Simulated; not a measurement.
# Preparing LiTaF6 (R-3) as a host crystal

Before any defect goes in: LiTaF6 (R-3) at rest, and how it screens a charge.

Method: plane-wave PAW DFT, LDA; relaxation of the host's cell and atoms, in the first sound run; inputs show where later runs differ.

## (1) The starting structure

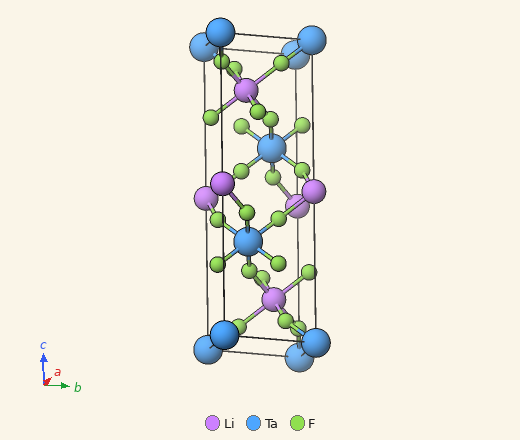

Start, viewed slightly off an axis; lithium purple, tantalum blue, fluorine green. This picture shows the conventional cell, with its axes. Bonds to atoms that aren't drawn are left out. Some periodic images of atoms are drawn too.

## (2) Host cell relaxation

Cell and atoms are relaxed together, until forces and stress fall under their thresholds.

Input file cell/input.yaml:

```yaml
crystal:
  lattice:
    - [2.5846682, 1.4922589, 4.5260014]
    - [-2.5846682, 1.4922589, 4.5260014]
    - [0.0, -2.9845177, 4.5260014]
  atoms:
    - { symbol: Li, position: [0.5, 0.5, 0.5] }
    - { symbol: Ta, position: [1.0, 0.0, 0.0] }
    - { symbol: F, position: [0.64967097, 0.24539065, 0.86097381] }
    - { symbol: F, position: [0.24539065, 0.86097381, 0.64967097] }
    - { symbol: F, position: [0.86097381, 0.64967097, 0.24539065] }
    - { symbol: F, position: [0.35032903, 0.75460935, 0.13902619] }
    - { symbol: F, position: [0.75460935, 0.13902619, 0.35032903] }
    - { symbol: F, position: [0.13902619, 0.35032903, 0.75460935] }
basis:
  ecutwfc: 420
  xc_grid: 2
hamiltonian:
  xc: lda
kpoints:
  mp_grid: { grid: [7, 7, 7] }
scf:
  occupations: { method: fixed }
  max_iter: 100
relax:
  f_tol: 0.005
  max_steps: 60
  cell: {}
output:
  forces: true
  stress: true
checkpoint:
  write: "../cell.run"
  compress: false
  write_wavefunctions: false
  write_every: 100000
```

The run is started by

```
$ dft run input.yaml --threads 4 --pin off --max-ram 6594MiB --backend cpu --events-out ev --progress --plain --runs-dir out
```

Numbers of over 12 decimals in the logs are rounded to 6 here.

The log of the run:

```text
[... repeated set-up lines and file paths are left out, and long positions are rounded to six places ...]
Engine: dft, x86_64-unknown-linux-gnu
Pseudopotentials: kind: paw
Pseudopotential: Li, paw, valence charge 3, recommended cutoff 420 eV (normal), Li.paw
Pseudopotential: Ta, paw, valence charge 13, recommended cutoff 420 eV (normal), Ta.paw
Pseudopotential: F, paw, valence charge 7, recommended cutoff 420 eV (normal), F.paw
Functional definition: SPW92
  exchange = slater_x
  correlation = pw_c
Crystal: 8 atoms, lattice volume = 104.741 Å³
Basis set: ecut = 420 eV, 2037 PW (Γ), exchange–correlation on 80×80×80 points (8 copies of the dense FFT grid, shifted against one another)
Bands: 37, of which v1, the nominal top of the filled ones, is band 29 counted from 1 (28 counted from 0)
Symmetry: 6 space group operations
Space group: R-3 (ITA 148), of the structure as read, at distance tolerance 4.7e-5 Å
k-points: 60 of 343
Non-local potential: Li, projectors of the file, l = 0: 3, l = 1: 2, l = 2: 1
Non-local potential: Ta, projectors of the file, l = 0: 3, l = 1: 2, l = 2: 2, l = 3: 1
Non-local potential: F, projectors of the file, l = 0: 2, l = 1: 2, l = 2: 1
PAW form: soft (Blöchl's): semilocal exchange-correlation on the pseudo side does not see the compensation charge
PAW frozen core: Ta, regenerated for the run's functional, and the local potential with it (the file was generated under x = pbe(κ = 0.804, μ = 0.219515), c = pbe(β = 0.066725))
PAW frozen core: F, regenerated for the run's functional, and the local potential with it (the file was generated under x = pbe(κ = 0.804, μ = 0.219515), c = pbe(β = 0.066725))
PAW one-centre angular grid: Li, 110 points (default); XC on 64 Gauss nodes
PAW one-centre angular grid: Ta, 590 points (default); XC on 64 Gauss nodes
PAW one-centre angular grid: F, 110 points (default); XC on 64 Gauss nodes
Initial density: superposition of atomic densities (neutral atoms: chi_scale 0, normalization atom), corrected by the library's trained network
Initial wavefunctions: pseudopotential atomic-orbital guess
Functional: x = slater, c = lda
SCF iter   1: F=—  HF=-14655.973781 eV  |F-HF|=—  |Δ(HF+E_count)|=         —  Δρ=2.08e-2  dr2=3.56e-1  ethr=1.77e-3  ⟨swp⟩=4.2  Hψ=8355  notcnv=0  defer=305
preconditioner: auto → Resta (q_TF=auto, 2.472 Å⁻¹)  ε∞=3.6  [insulator: Δε(μ)=6.071 eV  Ē_g=15.493 eV  n_scr=26 (ndim 8)  ℏωp=25.1 eV  f_vac=0.186  ε∞_Penn≈3.6]
SCF iter   2: F=—  HF=-14655.884297 eV  |F-HF|=—  |Δ(HF+E_count)|=   8.95e-2  Δρ=6.41e-3  dr2=2.10e-2  ethr=6.13e-4  ⟨swp⟩=2.5  Hψ=4037  notcnv=0  defer=300
SCF iter   3: F=—  HF=-14655.878337 eV  |F-HF|=—  |Δ(HF+E_count)|=   5.96e-3  Δρ=2.05e-3  dr2=2.74e-3  ethr=3.61e-5  ⟨swp⟩=2.0  Hψ=3350  notcnv=0  defer=278
automatic band count: iteration 3 solves 36 bands in place of 37: the levels show a gap, and the empty bands left out lie too high to hold charge; the band table lists the bands solved (type scf.n_extra_bands for more)
SCF iter   4: F=—  HF=-14655.877382 eV  |F-HF|=—  |Δ(HF+E_count)|=   9.55e-4  Δρ=3.39e-4  dr2=8.07e-5  ethr=4.72e-6  ⟨swp⟩=2.0  Hψ=3910  notcnv=0  defer=296
SCF iter   5: F=—  HF=-14655.877391 eV  |F-HF|=—  |Δ(HF+E_count)|=   9.16e-6  Δρ=4.66e-5  dr2=2.88e-6  ethr=1.39e-7  ⟨swp⟩=1.0  Hψ=2123  notcnv=0  defer=64
SCF iter   6: F=—  HF=-14655.877392 eV  |F-HF|=—  |Δ(HF+E_count)|=   5.39e-7  Δρ=1.63e-5  dr2=3.01e-7  ethr=4.97e-9  ⟨swp⟩=2.5  Hψ=3226  notcnv=0  defer=67
SCF iter   7: F=-14655.877392 eV  HF=-14655.877392 eV  |F-HF|=8.12e-9  |Δ(HF+E_count)|=   2.70e-7  Δρ=3.05e-6  dr2=1.42e-8  ethr=1.72e-10  ⟨swp⟩=4.0  Hψ=7074  notcnv=0
SCF 1 converged in 7 iterations: F = -14655.877392 eV  dr2 = 1.42e-8
  greatest PAW one-centre occupation: 1.000 electrons in one spin orbital (limit 2), on the Ta atom at site 1 (counted from 0), in its partial waves of l = 0
relax step   1: F+E_penalty+E_count = -14655.87739210 eV  Δ(F+E_penalty+E_count) = +0.000e0 eV  max|allowed force component| = 3.678e-1 eV/Å  Δτ_max = 0.0000 Å  P = -4.226 GPa  Ω = 104.741 Å³  (7 SCF iters, dr2 threshold 1.00e-7 eV, accepted)
[... the SCF cycles and remarks between the steps are left out from here to the last step ...]
relax step   2: F+E_penalty+E_count = -14655.93343049 eV  Δ(F+E_penalty+E_count) = -5.604e-2 eV  max|allowed force component| = 8.453e-2 eV/Å  Δτ_max = 0.0039 Å  P = -0.364 GPa  Ω = 102.060 Å³  energy of the carried Pulay correction = +1.628e-2 eV  (6 SCF iters, dr2 threshold 8.00e-7 eV, accepted)
relax step   3: F+E_penalty+E_count = -14655.94636732 eV  Δ(F+E_penalty+E_count) = -1.294e-2 eV  max|allowed force component| = 3.456e-2 eV/Å  Δτ_max = 0.0088 Å  P = -0.025 GPa  Ω = 100.849 Å³  energy of the carried Pulay correction = +2.376e-2 eV  (5 SCF iters, dr2 threshold 4.47e-7 eV, accepted)
relax step   4: F+E_penalty+E_count = -14655.94924733 eV  Δ(F+E_penalty+E_count) = -2.880e-3 eV  max|allowed force component| = 4.435e-3 eV/Å  Δτ_max = 0.0047 Å  P = +0.003 GPa  Ω = 100.479 Å³  energy of the carried Pulay correction = +2.607e-2 eV  (5 SCF iters, dr2 threshold 7.47e-8 eV, accepted)
relax step   5: F+E_penalty+E_count = -14655.94886249 eV  Δ(F+E_penalty+E_count) = +3.848e-4 eV  max|allowed force component| = 4.281e-3 eV/Å  Δτ_max = 0.0019 Å  P = -0.002 GPa  Ω = 100.547 Å³  energy of the carried Pulay correction = +2.564e-2 eV  (6 SCF iters, accepted)
relax step   6: F+E_penalty+E_count = -14655.94633609 eV  Δ(F+E_penalty+E_count) = +2.526e-3 eV  max|allowed force component| = 1.306e-3 eV/Å  Δτ_max = 0.0116 Å  P = -0.006 GPa  Ω = 100.974 Å³  energy of the carried Pulay correction = +2.299e-2 eV  (7 SCF iters, accepted)
relax step   7: F+E_penalty+E_count = -14655.92774712 eV  Δ(F+E_penalty+E_count) = +1.859e-2 eV  max|allowed force component| = 1.816e-3 eV/Å  Δτ_max = 0.0000 Å  P = -0.369 GPa  Ω = 100.974 Å³  stress off target by 3.93e-1 GPa  SCF on the basis re-selected at this cell (its energy is not comparable with the rows above)  (6 SCF iters)
relax step   8: F+E_penalty+E_count = -14655.94244565 eV  Δ(F+E_penalty+E_count) = -1.470e-2 eV  max|allowed force component| = 5.812e-3 eV/Å  Δτ_max = 0.0412 Å  P = -0.064 GPa  Ω = 98.907 Å³  energy of the carried Pulay correction = +1.225e-2 eV  (6 SCF iters, dr2 threshold 3.85e-7 eV, accepted)
relax step   9: F+E_penalty+E_count = -14655.94363799 eV  Δ(F+E_penalty+E_count) = -1.192e-3 eV  max|allowed force component| = 9.524e-3 eV/Å  Δτ_max = 0.0032 Å  P = +0.039 GPa  Ω = 98.691 Å³  energy of the carried Pulay correction = +1.347e-2 eV  (5 SCF iters, dr2 threshold 2.05e-8 eV, rejected (line search))
relax step  10: F+E_penalty+E_count = -14655.94317080 eV  Δ(F+E_penalty+E_count) = -7.252e-4 eV  max|allowed force component| = 1.246e-3 eV/Å  Δτ_max = 0.0016 Å  P = -0.015 GPa  Ω = 98.785 Å³  energy of the carried Pulay correction = +1.294e-2 eV  (7 SCF iters, accepted)
relax step  11: F+E_penalty+E_count = -14655.93106591 eV  Δ(F+E_penalty+E_count) = +1.210e-2 eV  max|allowed force component| = 1.525e-3 eV/Å  Δτ_max = 0.0000 Å  P = -0.140 GPa  Ω = 98.785 Å³  stress off target by 1.76e-1 GPa  SCF on the basis re-selected at this cell (its energy is not comparable with the rows above)  (6 SCF iters)
relax step  12: F+E_penalty+E_count = -14655.93826153 eV  Δ(F+E_penalty+E_count) = -7.196e-3 eV  max|allowed force component| = 1.145e-2 eV/Å  Δτ_max = 0.0247 Å  P = -0.101 GPa  Ω = 97.681 Å³  energy of the carried Pulay correction = +6.697e-3 eV  (6 SCF iters, dr2 threshold 7.78e-8 eV, accepted)
relax step  13: F+E_penalty+E_count = -14655.93809897 eV  Δ(F+E_penalty+E_count) = +1.626e-4 eV  max|allowed force component| = 7.228e-3 eV/Å  Δτ_max = 0.0043 Å  P = +0.068 GPa  Ω = 97.717 Å³  energy of the carried Pulay correction = +6.490e-3 eV  (5 SCF iters, dr2 threshold 3.80e-8 eV, accepted)
relax step  14: F+E_penalty+E_count = -14655.93787078 eV  Δ(F+E_penalty+E_count) = +2.282e-4 eV  max|allowed force component| = 3.990e-4 eV/Å  Δτ_max = 0.0002 Å  P = -0.001 GPa  Ω = 97.758 Å³  energy of the carried Pulay correction = +6.251e-3 eV  (4 SCF iters, dr2 threshold 1.56e-8 eV, accepted)
relax step  15: F+E_penalty+E_count = -14655.93184361 eV  Δ(F+E_penalty+E_count) = +6.027e-3 eV  max|allowed force component| = 5.058e-4 eV/Å  Δτ_max = 0.0000 Å  P = -0.035 GPa  Ω = 97.758 Å³  stress off target by 6.18e-2 GPa  SCF on the basis re-selected at this cell (its energy is not comparable with the rows above)  (5 SCF iters)
relax step  16: F+E_penalty+E_count = -14655.93369589 eV  Δ(F+E_penalty+E_count) = -1.852e-3 eV  max|allowed force component| = 9.584e-4 eV/Å  Δτ_max = 0.0055 Å  P = +0.003 GPa  Ω = 97.478 Å³  energy of the carried Pulay correction = +1.771e-3 eV  (6 SCF iters, dr2 threshold 9.55e-9 eV, accepted)
iter 1 solved again at ethr=3.04e-8 eV; its pass at ethr=3.10e-3 eV (dr2=1.76e-5 eV) is discarded
SCF iter   1: F=—  HF=-14655.931926 eV  |F-HF|=—  |Δ(HF+E_count)|=         —  Δρ=4.55e-5  dr2=2.82e-7  ethr=3.04e-8  ⟨swp⟩=3.3  Hψ=13982  notcnv=0  defer=355
SCF iter   2: F=—  HF=-14655.931930 eV  |F-HF|=—  |Δ(HF+E_count)|=   3.21e-6  Δρ=2.03e-5  dr2=7.76e-8  ethr=4.86e-10  ⟨swp⟩=2.0  Hψ=3370  notcnv=0  defer=290
SCF iter   3: F=—  HF=-14655.931930 eV  |F-HF|=—  |Δ(HF+E_count)|=   9.04e-9  Δρ=8.09e-6  dr2=9.64e-9  ethr=1.34e-10  ⟨swp⟩=2.4  Hψ=3067  notcnv=0  defer=290
SCF iter   4: F=—  HF=-14655.931930 eV  |F-HF|=—  |Δ(HF+E_count)|=   1.47e-9  Δρ=5.35e-7  dr2=1.91e-10  ethr=1.66e-11  ⟨swp⟩=2.2  Hψ=3220  notcnv=0  defer=290
SCF iter   5: F=-14655.931930 eV  HF=-14655.931930 eV  |F-HF|=1.82e-12  |Δ(HF+E_count)|=  3.64e-12  Δρ=1.04e-7  dr2=1.49e-11  ethr=1.00e-12  ⟨swp⟩=4.0  Hψ=7270  notcnv=0
SCF 17 converged in 5 iterations: F = -14655.931930 eV  dr2 = 1.49e-11
relax step  17: F+E_penalty+E_count = -14655.93192952 eV  Δ(F+E_penalty+E_count) = +1.766e-3 eV  max|allowed force component| = 9.696e-4 eV/Å  Δτ_max = 0.0000 Å  P = -0.004 GPa  Ω = 97.478 Å³  stress off target by 1.92e-2 GPa  SCF on the basis re-selected at this cell (its energy is not comparable with the rows above)  (5 SCF iters)
basis re-selected at this cell: Δ(F+E_penalty+E_count) = +1.766e-3 eV, ΔP = -0.008 GPa vs the last step (what re-selecting the basis moved, of the pressure what is left beyond the Pulay correction that the steps carried, after the strain that the cell walked [...]
SCF converged after 5 iterations
Free energy (F): -14655.931930 eV
Harris-Foulkes:  -14655.931930 eV  (|F-HF|=1.82e-12)
Internal energy: -14655.931930 eV  (E = F + TS)
E sigma→0 (E₀):  -14655.931930 eV
Fermi energy:    0.641037 eV
--- Per-component energies (eV) ---
  E_band       = -653.519716
  E_kinetic    = 1613.258865
  E_local      = -5009.813321  (includes V_loc(G=0)·N_el)
  E_nonlocal   = 441.703883
  E_hartree    = 1826.276835
  E_xc         = -691.898506
  E_vxc        = -819.072988  (∫ρ·V_xc dr)
  E_paw        = -9293.014513  (= ΣΔE_a)
  E_vpaw       = -532.161947  (= ΣTr[D̂ρ^β])
  E_aug_tail   = 0.012233  (compensation charges beyond the density's cutoff)
  E_ewald      = -3543.395819
  E_core_change = 0.938413  (= ΣΔE_core)
  E_smearing   = -0.000000  (= −TS)
  E_closure    = -0.000000  (closes the sum)
  Σ components = -14655.931930   (vs F -14655.931930, Δ=0.00e0)
--- Forces (eV/Å), atoms counted from 1 ---
  atom   1  Li     0.00000000     0.00000000     0.00000000
  atom   2  Ta     0.00000000     0.00000000     0.00000000
  atom   3  F      0.00013298    -0.00096955     0.00040290
  atom   4  F     -0.00090615     0.00036961     0.00040290
  atom   5  F      0.00077317     0.00059994     0.00040290
  atom   6  F     -0.00013298     0.00096955    -0.00040290
  atom   7  F      0.00090615    -0.00036961    -0.00040290
  atom   8  F     -0.00077317    -0.00059994    -0.00040290
  max |Σ_I F_I| component: 1.08e-18 eV/Å
--- Stress (GPa, compression-positive) ---
       -0.016310      -0.000000      -0.000000
        0.000000      -0.016310       0.000000
       -0.000000       0.000000       0.019183
  P = ⅓ Tr σ = -0.0045 GPa (-0.045 kbar)
--- Relaxed structure (13 steps of the walk, 12 accepted, 4 SCFs on fresh bases) ---
  F+E_penalty+E_count = -14655.93192952 eV   max|allowed force component| = 9.696e-4 eV/Å   (the final SCF, on the basis selected at the relaxed cell)
  cell:  # Å, volume = 97.4780 Å³
    - [2.513352, 1.451084, 4.454609]
    - [-2.513352, 1.451084, 4.454609]
    - [-6.545910761745842e-19, -2.902169, 4.454609]
  atoms:
    - { symbol: Li, position: [0.5, 0.5, 0.5] }
    - { symbol: Ta, position: [1.0, -2.220446049250313e-16, 5.551115123125783e-17] }
    - { symbol: F, position: [0.637339, 0.247068, 0.869874] }
    - { symbol: F, position: [0.247068, 0.869874, 0.637339] }
    - { symbol: F, position: [0.869874, 0.637339, 0.247068] }
    - { symbol: F, position: [0.362661, 0.752932, 0.130126] }
    - { symbol: F, position: [0.752932, 0.130126, 0.362661] }
    - { symbol: F, position: [0.130126, 0.362661, 0.752932] }
```

Wall time 28 s (4 threads of Intel Xeon Platinum 8488C (Sapphire Rapids), shared host); peak memory 0.59 GiB; 1.7 min of CPU time.

Relaxation path:

```
step  energy less that of the first step (eV)  largest force component (eV/Å)  pressure (GPa)  volume (Å³)
   1                                   0.0000                          0.3678           -4.23       104.74
   2                                  -0.0560                          0.0845           -0.36       102.06
   3                                  -0.0690                          0.0346           -0.02       100.85
   4                                  -0.0719                          0.0044            0.00       100.48
   5                                  -0.0715                          0.0043            0.00       100.55
   6                                  -0.0689                          0.0013           -0.01       100.97
   7                                  -0.0504                          0.0018           -0.37       100.97
   8                                  -0.0651                          0.0058           -0.06        98.91
   9                                  -0.0662                          0.0095            0.04        98.69
  10                                  -0.0658                          0.0012           -0.01        98.78
  11                                  -0.0537                          0.0015           -0.14        98.78
  12                                  -0.0609                          0.0115           -0.10        97.68
  13                                  -0.0607                          0.0072            0.07        97.72
  14                                  -0.0605                          0.0004            0.00        97.76
  15                                  -0.0545                          0.0005           -0.04        97.76
  16                                  -0.0563                          0.0010            0.00        97.48
 17*                                  -0.0545                          0.0010            0.00        97.48
```

Relaxation steps marked * repeat the geometry before them on a plane-wave basis chosen anew for their cell, so energy and pressure can jump there. The log counts 4 steps on a newly chosen plane-wave basis, not all of them marked here; energy and pressure can jump at such steps. Relaxation step 9 was tried and not accepted.

Forces are held to the 6 operations that the run works with; a distortion that breaks them can't arise in this run.

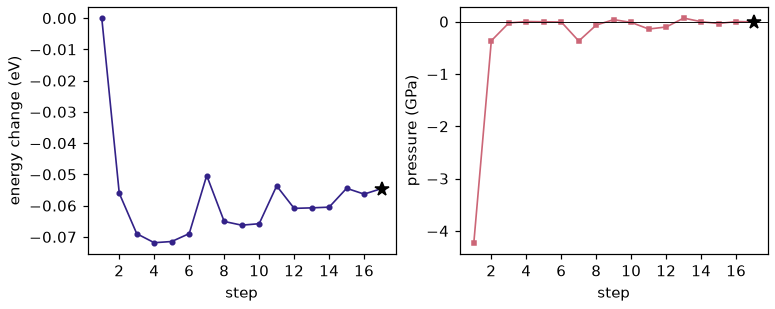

Energy and pressure along the relaxation. Stars mark steps on a basis chosen anew.

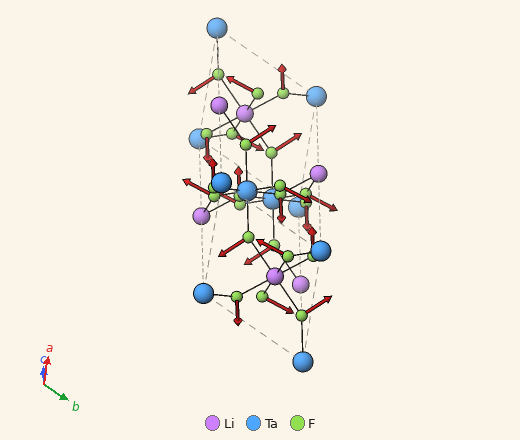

Displacements in the relaxation, exaggerated, measured against the changing cell; the longest in the cell stands for 0.05 Å. Bonds to atoms that aren't drawn are left out. Some periodic images of atoms are drawn too.

```
conventional cell, symmetrised  before   after  change
                         a (Å)   5.169   5.027  -2.8 %
                         b (Å)   5.169   5.027  -2.8 %
                         c (Å)  13.578  13.364  -1.6 %
              volume (Å³/atom)   13.09   12.18  -6.9 %
```

The atoms that moved most (Å, as changes of fractional coordinates times the final cell):

| atom | dx | dy | dz | length |
| --- | --- | --- | --- | --- |
| F7 | 0.018 | -0.051 | 0.008 | 0.055 |
| F4 | -0.018 | 0.051 | -0.008 | 0.055 |
| F5 | 0.053 | -0.010 | -0.008 | 0.055 |
| F8 | -0.053 | 0.010 | 0.008 | 0.055 |
| F6 | 0.035 | 0.041 | 0.008 | 0.055 |
| F3 | -0.035 | -0.041 | -0.008 | 0.055 |

Numbers from this step:

- pressure: -0.004479 GPa

The relaxation ends with a largest force component of 9.7e-4 eV/Å and a pressure of 0.00 GPa.

(Part 1 of 2 ends here.)

[Logs are printed without paths, hosts, clocks, repeated set-up lines and the standing remarks that a program may print on its own settings, such as how far it seeks lower states.]

[Hosts, paths, dates, database ids (printed as entryN), source tags and the programs' standing remarks are cut or masked in the printed files.]

[Runs of the host that timed out are not shown.]

[For some hosts the program warned that the k-mesh of the response run may be too coarse for force constants and the static dielectric constant; such warnings are not always shown.]
